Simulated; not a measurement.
# Geometry relaxation, with input and output: Ti

- system: Ti (Im-3m, 1 atom in the cell)
- method: DFT PBE, scalar-relativistic, plane waves, PAW, no spin polarisation

The structure was made by swapping elements on the sites of another compound; it need not be a known phase. It belongs to a series of runs on one base structure; here: V -> Ti on all its sites, cell and atoms relaxed.

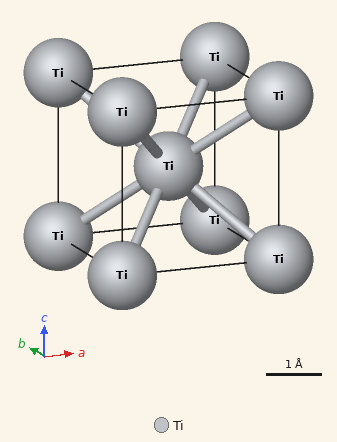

**Figure 1.** The input geometry (ball-and-stick view of the cell 2 times as large as that of the calculation, set on its symmetry axes, seen slightly off an axis). An atom can appear more than once, as a periodic image.

Input
```yaml
crystal:
  lattice:
    - [-1.5455515974, 1.5455515974, 1.5455515974]
    - [1.5455515974, -1.5455515974, 1.5455515974]
    - [1.5455515974, 1.5455515974, -1.5455515974]
  atoms:
    - { symbol: Ti, position: [0.0, 0.0, 0.0] }
basis:
  ecutwfc: 420
kpoints:
  mp_grid: { grid: [8, 8, 8] }
hamiltonian:
  xc: pbe
scf:
  occupations: { method: gaussian, width: 0.1 }
output:
  forces: true
  stress: true
  eigenvalues: true
relax:
  adjacent_minimum: "off"
  f_tol: 0.05
  max_steps: 60
  cell: { stress_tol: 0.5 }
```

Launched with:
```bash
dft run input.yaml --threads 1 --pin off --max-ram 2560MiB --backend cpu --events-out ev --progress --plain --runs-dir out
```

The program's output
```
Engine: dft, aarch64-unknown-linux-gnu
Pseudopotentials: kind: paw
Pseudopotential: Ti, paw, valence charge 12, recommended cutoff 420 eV (normal), Ti.paw
Functional definition: PBE
  parameter kappa = 0.804
  parameter beta = 0.06672455060314922
  exchange = pbe_x(kappa = kappa, mu = beta*pi^2/3)
  correlation = pbe_c(beta = beta)
Crystal: 1 atoms, lattice volume = 14.768 Å³
Basis set: ecut = 420 eV, 321 PW (Γ), exchange–correlation on 36×36×36 points (8 copies of the dense FFT grid, shifted against one another)
Bands: 10, of which v1, the nominal top of the filled ones, is band 6 counted from 1 (5 counted from 0)
Symmetry: 48 space group operations
Space group: Im-3m (ITA 229), of the structure as read, at distance tolerance 2.5e-5 Å
k-points: 29 of 512
Non-local potential: Ti, projectors of the file, l = 0: 3, l = 1: 2, l = 2: 3, l = 3: 1
PAW form: soft (Blöchl's): semilocal exchange-correlation on the pseudo side does not see the compensation charge
PAW one-centre angular grid: Ti, 590 points (default); XC on 64 Gauss nodes
Initial density: superposition of atomic densities (neutral atoms: chi_scale 0, normalization atom), corrected by the library's trained network
Initial wavefunctions: pseudopotential atomic-orbital guess
Functional: x = pbe(κ = 0.804, μ = 0.2195149727645171), c = pbe(β = 0.06672455060314922)
SCF iter   1: F=—  HF=-2499.413275 eV  |F-HF|=—  |Δ(HF+E_count)|=         —  Δρ=1.88e-3  dr2=8.36e-5  ethr=1.77e-3  ⟨swp⟩=4.5  Hψ=1508  notcnv=0
preconditioner: auto → none  [metal: Δε(μ)=0.069 eV  Ē_g=4.845 eV  σ=0.100 eV  W_gap=0.35  n_scr=0 (ndim 8)  ℏωp=19.3 eV  f_vac=0.000  D(μ)=1.76/eV (n_scr^D=18)]
SCF iter   2: F=—  HF=-2499.413131 eV  |F-HF|=—  |Δ(HF+E_count)|=   1.45e-4  Δρ=9.49e-4  dr2=2.13e-5  ethr=6.97e-7  ⟨swp⟩=2.3  Hψ=689  notcnv=0
SCF iter   3: F=—  HF=-2499.413170 eV  |F-HF|=—  |Δ(HF+E_count)|=   3.95e-5  Δρ=3.88e-4  dr2=1.72e-5  ethr=1.78e-7  ⟨swp⟩=2.1  Hψ=448  notcnv=0
SCF iter   4: F=—  HF=-2499.413165 eV  |F-HF|=—  |Δ(HF+E_count)|=   5.38e-6  Δρ=4.28e-5  dr2=1.93e-7  ethr=1.44e-7  ⟨swp⟩=2.8  Hψ=468  notcnv=0
iter 5 did not close the SCF: its close was put off for the readings that it lacked (scf_convergence_deferred on its scf_iter line)
SCF iter   5: F=-2499.413165 eV  HF=-2499.413165 eV  |F-HF|=2.35e-10  |Δ(HF+E_count)|=   4.11e-8  Δρ=4.58e-6  dr2=1.22e-9  ethr=1.61e-9  ⟨swp⟩=2.7  Hψ=466  notcnv=0
SCF iter   6: F=-2499.413165 eV  HF=-2499.413165 eV  |F-HF|=1.50e-10  |Δ(HF+E_count)|=  4.81e-10  Δρ=1.16e-6  dr2=1.98e-10  ethr=1.01e-11  ⟨swp⟩=1.2  Hψ=906  notcnv=0
SCF 1 converged in 6 iterations: F = -2499.413165 eV  dr2 = 1.98e-10
  greatest PAW one-centre occupation: 0.999 electrons in one spin orbital (limit 2), on the Ti atom at site 0 (counted from 0), in its partial waves of l = 0
relax step   1: F+E_penalty+E_count = -2499.41316485 eV  Δ(F+E_penalty+E_count) = +0.000e0 eV  max|allowed force component| = 0.000e0 eV/Å  Δτ_max = 0.0000 Å  P = +21.953 GPa  Ω = 14.768 Å³  (6 SCF iters, dr2 threshold 1.00e-7 eV, accepted)
Crystal: 1 atoms, lattice volume = 17.034 Å³
Initial density: handed on by an earlier stage of this run
Initial wavefunctions: those handed on with the density
iter 1 solved again at ethr=1.35e-5 eV; its pass at ethr=3.10e-3 eV (dr2=1.62e-3 eV) is discarded
SCF iter   1: F=—  HF=-2499.561822 eV  |F-HF|=—  |Δ(HF+E_count)|=         —  Δρ=3.10e-3  dr2=1.71e-3  ethr=1.35e-5  ⟨swp⟩=1.1  Hψ=2134  notcnv=0
preconditioner: auto → none  [metal: Δε(μ)=0.023 eV  Ē_g=4.190 eV  σ=0.100 eV  W_gap=0.13  n_scr=0 (ndim 8)  ℏωp=18.0 eV  f_vac=0.000  D(μ)=2.24/eV (n_scr^D=42)]
SCF iter   2: F=—  HF=-2499.562187 eV  |F-HF|=—  |Δ(HF+E_count)|=   3.65e-4  Δρ=1.96e-3  dr2=3.17e-4  ethr=1.35e-5  ⟨swp⟩=2.4  Hψ=452  notcnv=0
SCF iter   3: F=—  HF=-2499.562382 eV  |F-HF|=—  |Δ(HF+E_count)|=   1.95e-4  Δρ=5.09e-4  dr2=2.07e-5  ethr=2.64e-6  ⟨swp⟩=2.1  Hψ=420  notcnv=0
SCF iter   4: F=—  HF=-2499.562476 eV  |F-HF|=—  |Δ(HF+E_count)|=   9.40e-5  Δρ=1.78e-4  dr2=1.93e-6  ethr=1.72e-7  ⟨swp⟩=1.8  Hψ=346  notcnv=0
SCF iter   5: F=—  HF=-2499.562485 eV  |F-HF|=—  |Δ(HF+E_count)|=   8.90e-6  Δρ=2.88e-5  dr2=5.08e-8  ethr=8.33e-10  ⟨swp⟩=4.0  Hψ=1568  notcnv=0
SCF iter   6: F=-2499.562485 eV  HF=-2499.562485 eV  |F-HF|=1.14e-9  |Δ(HF+E_count)|=   2.11e-7  Δρ=2.30e-6  dr2=3.41e-10  ethr=4.23e-10  ⟨swp⟩=4.9  Hψ=1290  notcnv=0
SCF 2 converged in 6 iterations: F = -2499.562485 eV  dr2 = 3.41e-10
relax step   2: F+E_penalty+E_count = -2499.56248545 eV  Δ(F+E_penalty+E_count) = -1.493e-1 eV  max|allowed force component| = 0.000e0 eV/Å  Δτ_max = 0.0000 Å  P = +1.168 GPa  Ω = 17.034 Å³  energy of the carried Pulay correction = -3.347e-4 eV  (6 SCF iters, dr2 threshold 1.00e-7 eV, accepted)
Crystal: 1 atoms, lattice volume = 17.183 Å³
iter 1 solved again at ethr=1.04e-7 eV; its pass at ethr=3.10e-3 eV (dr2=1.24e-5 eV) is discarded
SCF iter   1: F=—  HF=-2499.563071 eV  |F-HF|=—  |Δ(HF+E_count)|=         —  Δρ=2.72e-4  dr2=1.47e-5  ethr=1.04e-7  ⟨swp⟩=2.0  Hψ=1994  notcnv=0
preconditioner: auto → none  [metal: Δε(μ)=0.043 eV  Ē_g=4.175 eV  σ=0.100 eV  W_gap=0.24  n_scr=0 (ndim 8)  ℏωp=17.9 eV  f_vac=0.000  D(μ)=2.28/eV (n_scr^D=42)]
SCF iter   2: F=—  HF=-2499.563080 eV  |F-HF|=—  |Δ(HF+E_count)|=   9.84e-6  Δρ=1.43e-4  dr2=1.82e-6  ethr=1.04e-7  ⟨swp⟩=2.2  Hψ=433  notcnv=0
SCF iter   3: F=—  HF=-2499.563080 eV  |F-HF|=—  |Δ(HF+E_count)|=   1.23e-8  Δρ=4.62e-5  dr2=1.49e-7  ethr=1.52e-8  ⟨swp⟩=2.7  Hψ=467  notcnv=0
SCF iter   4: F=-2499.563081 eV  HF=-2499.563081 eV  |F-HF|=4.59e-11  |Δ(HF+E_count)|=   3.28e-7  Δρ=5.65e-6  dr2=5.10e-9  ethr=8.33e-10  ⟨swp⟩=5.1  Hψ=1336  notcnv=0
SCF 3 converged in 4 iterations: F = -2499.563081 eV  dr2 = 5.10e-9
relax step   3: F+E_penalty+E_count = -2499.56308068 eV  Δ(F+E_penalty+E_count) = -5.952e-4 eV  max|allowed force component| = 0.000e0 eV/Å  Δτ_max = 0.0000 Å  P = +0.168 GPa  Ω = 17.183 Å³  energy of the carried Pulay correction = -3.549e-4 eV  (4 SCF iters, dr2 threshold 1.00e-7 eV, accepted)
Basis set: ecut = 420 eV, 321 PW (Γ), exchange–correlation on 40×40×40 points (8 copies of the dense FFT grid, shifted against one another)
Initial wavefunctions: pseudopotential atomic-orbital guess (no wavefunctions were taken with the density)
iter 1 solved again at ethr=2.14e-8 eV; its pass at ethr=3.10e-3 eV (dr2=2.56e-6 eV) is discarded
SCF iter   1: F=—  HF=-2499.563656 eV  |F-HF|=—  |Δ(HF+E_count)|=         —  Δρ=5.72e-4  dr2=1.36e-6  ethr=2.14e-8  ⟨swp⟩=2.4  Hψ=2242  notcnv=0
preconditioner: auto → none  [metal: Δε(μ)=0.045 eV  Ē_g=4.177 eV  σ=0.100 eV  W_gap=0.24  n_scr=0 (ndim 8)  ℏωp=17.9 eV  f_vac=0.000  D(μ)=2.28/eV (n_scr^D=42)]
SCF iter   2: F=—  HF=-2499.563749 eV  |F-HF|=—  |Δ(HF+E_count)|=   9.35e-5  Δρ=2.87e-4  dr2=4.88e-7  ethr=1.13e-8  ⟨swp⟩=2.1  Hψ=466  notcnv=0
SCF iter   3: F=—  HF=-2499.563780 eV  |F-HF|=—  |Δ(HF+E_count)|=   3.02e-5  Δρ=4.25e-5  dr2=2.82e-7  ethr=4.06e-9  ⟨swp⟩=2.3  Hψ=382  notcnv=0
SCF iter   4: F=-2499.563780 eV  HF=-2499.563780 eV  |F-HF|=9.16e-9  |Δ(HF+E_count)|=   6.17e-8  Δρ=5.71e-6  dr2=8.23e-10  ethr=8.33e-12  ⟨swp⟩=3.0  Hψ=1172  notcnv=0
SCF 4 converged in 4 iterations: F = -2499.563780 eV  dr2 = 8.23e-10
relax step   4: F+E_penalty+E_count = -2499.56377960 eV  Δ(F+E_penalty+E_count) = -6.989e-4 eV  max|allowed force component| = 0.000e0 eV/Å  Δτ_max = 0.0000 Å  P = +0.297 GPa  Ω = 17.183 Å³  stress off target by 2.97e-1 GPa  SCF on the basis re-selected at this cell (its energy is not comparable with the rows above)  (4 SCF iters)
```

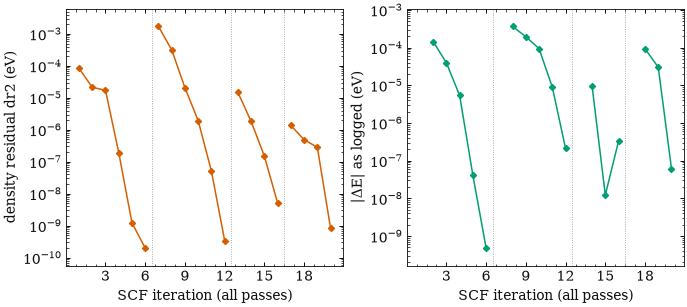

**Figure 2.** Convergence of the self-consistent field: density residual dr2 and size of the energy change against the SCF iteration. The dotted lines part the SCF passes of the relaxation: geometry steps, rejected trials and re-solves on a re-selected basis. The passes take 6, 6, 4 and 4 iterations.

```
basis re-selected at this cell: Δ(F+E_penalty+E_count) = -6.989e-4 eV, ΔP = +0.128 GPa vs the last step (what re-selecting the basis moved, of the pressure what is left beyond the Pulay correction that the steps carried, after the strain that the cell walked since its last selection, with what the two solves' SCF thresholds leave and, on support functions, any second-order correction that the steps lacked; it is no measure of the basis error at this ecutwfc). The dense FFT grid was sized anew with the basis: this SCF ran on 20×20×20 points, the steps before it on 18×18×18, so part of this shift can come from that change (see relax.cell in the input reference). This SCF's stress stands 2.97e-1 GPa from its target on what of the cell is left free (relax.cell.stress_tol is 5.00e-1 GPa) and its largest allowed force component is 0.00e0 eV/Å (relax.f_tol is 5.00e-2 eV/Å): within both
SCF converged after 4 iterations
Free energy (F): -2499.563780 eV
Harris-Foulkes:  -2499.563780 eV  (|F-HF|=9.16e-9)
Internal energy: -2499.552396 eV  (E = F + TS)
E sigma→0 (E₀):  -2499.558088 eV
Entropy (-TS):   -0.011383 eV (-11.383 meV/atom)
Fermi energy:    13.291882 eV
--- Per-component energies (eV) ---
  E_band       = -154.475671
  E_kinetic    = 272.944152
  E_local      = -807.579420  (includes V_loc(G=0)·N_el)
  E_nonlocal   = 8.447126
  E_hartree    = 332.498072
  E_xc         = -97.506661
  E_vxc        = -121.995579  (∫ρ·V_xc dr)
  E_paw        = -1047.828810  (= ΣΔE_a)
  E_vpaw       = -171.287905  (= ΣTr[D̂ρ^β])
  E_aug_tail   = 0.000118  (compensation charges beyond the density's cutoff)
  E_ewald      = -1160.526973
  E_smearing   = -0.011383  (= −TS)
  E_closure    = -0.000000  (closes the sum)
  Σ components = -2499.563780   (vs F -2499.563780, Δ=0.00e0)
--- Forces (eV/Å), atoms counted from 1 ---
  atom   1  Ti    -0.00000000     0.00000000     0.00000000
  max |Σ_I F_I| component: 6.57e-32 eV/Å
--- Stress (GPa, compression-positive) ---
        0.296951       0.000000       0.000000
       -0.000000       0.296951      -0.000000
        0.000000      -0.000000       0.296951
  P = ⅓ Tr σ = 0.2970 GPa (2.970 kbar)
--- Band table (eV; the first three rows and the last of 29) ---
  k-point 0: bands = ["-43.1658", "-19.0249", "-19.0249", "-19.0249", "7.3445", "14.3001", "14.3001", "14.3001", "16.0860", "16.0860"]
  k-point 1: bands = ["-43.1457", "-19.1314", "-19.0577", "-19.0256", "7.8722", "14.0648", "14.2027", "14.6882", "15.8581", "16.1039"]
  k-point 2: bands = ["-43.0969", "-19.3824", "-19.1359", "-19.0273", "9.2350", "13.5430", "13.7580", "15.7321", "15.7932", "16.1902"]
  k-point 28: bands = ["-42.9305", "-19.5046", "-19.5046", "-19.5046", "11.1531", "11.1531", "17.2813", "17.2813", "17.2813", "21.7495"]
--- Relaxed structure (3 steps of the walk, 3 accepted, 1 SCFs on fresh bases) ---
  F+E_penalty+E_count = -2499.56377960 eV   max|allowed force component| = 0.000e0 eV/Å   (the final SCF, on the basis selected at the relaxed cell)
  cell:  # Å, volume = 17.1825 Å³
    - [-1.6255823575425097, 1.6255823575425097, 1.6255823575425097]
    - [1.6255823575425097, -1.6255823575425097, 1.6255823575425097]
    - [1.6255823575425097, 1.6255823575425097, -1.6255823575425097]
  atoms:
    - { symbol: Ti, position: [0.0, 0.0, 0.0] }
```

Trajectory as extended XYZ (Å, eV, eV/Å), 4 frames, from step=1 to step=4
```
1
Lattice="-1.5456 1.5456 1.5456 1.5456 -1.5456 1.5456 1.5456 1.5456 -1.5456" Properties=species:S:1:pos:R:3:forces:R:3 step=1 energy=-2499.41316 pressure_GPa=21.95
Ti    0.0000    0.0000    0.0000    0.0000   0.0000   0.0000
1
Lattice="-1.6209 1.6209 1.6209 1.6209 -1.6209 1.6209 1.6209 1.6209 -1.6209" Properties=species:S:1:pos:R:3:forces:R:3 step=2 energy=-2499.56248 pressure_GPa=1.17
Ti    0.0000    0.0000    0.0000    0.0000   0.0000   0.0000
1
Lattice="-1.6256 1.6256 1.6256 1.6256 -1.6256 1.6256 1.6256 1.6256 -1.6256" Properties=species:S:1:pos:R:3:forces:R:3 step=3 energy=-2499.56308 pressure_GPa=0.17
Ti    0.0000    0.0000    0.0000    0.0000   0.0000   0.0000
1
Lattice="-1.6256 1.6256 1.6256 1.6256 -1.6256 1.6256 1.6256 1.6256 -1.6256" Properties=species:S:1:pos:R:3:forces:R:3 step=4 energy=-2499.56378 pressure_GPa=0.30
Ti    0.0000    0.0000    0.0000    0.0000   0.0000   0.0000
```

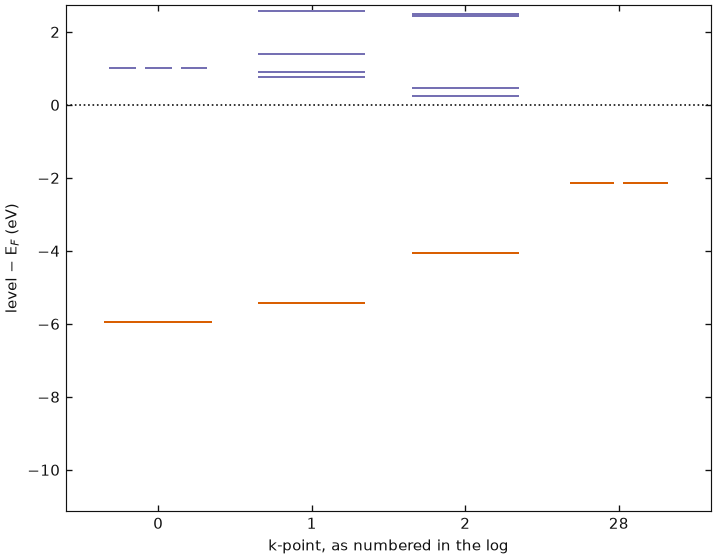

**Figure 3.** Kohn–Sham levels near the Fermi level (dotted) at the few k-points that the log prints; levels within 0.02 eV of each other stand side by side. The system is metallic on the full mesh.

Summary

```csv
quantity,value
outcome,converged
space group (tolerance 0.01 Å),Im-3m (229)
electrons treated,12
free energy,−2499.5638 eV
Fermi energy,13.292 eV
gap on the k-point mesh,none (metallic)
pressure,0.30 GPa
final volume,17.18 Å³
largest force (length of the vector) at the end,under 0.001 eV/Å
final cell,"a = 2.816 Å, b = 2.816 Å, c = 2.816 Å, α = 109.47°, β = 109.47°, γ = 109.47°"
hardware,"1 thread of Arm Neoverse V1, 24 GiB of memory available, shared host"
wall time,2.4 s
peak memory,0.26 GiB
```
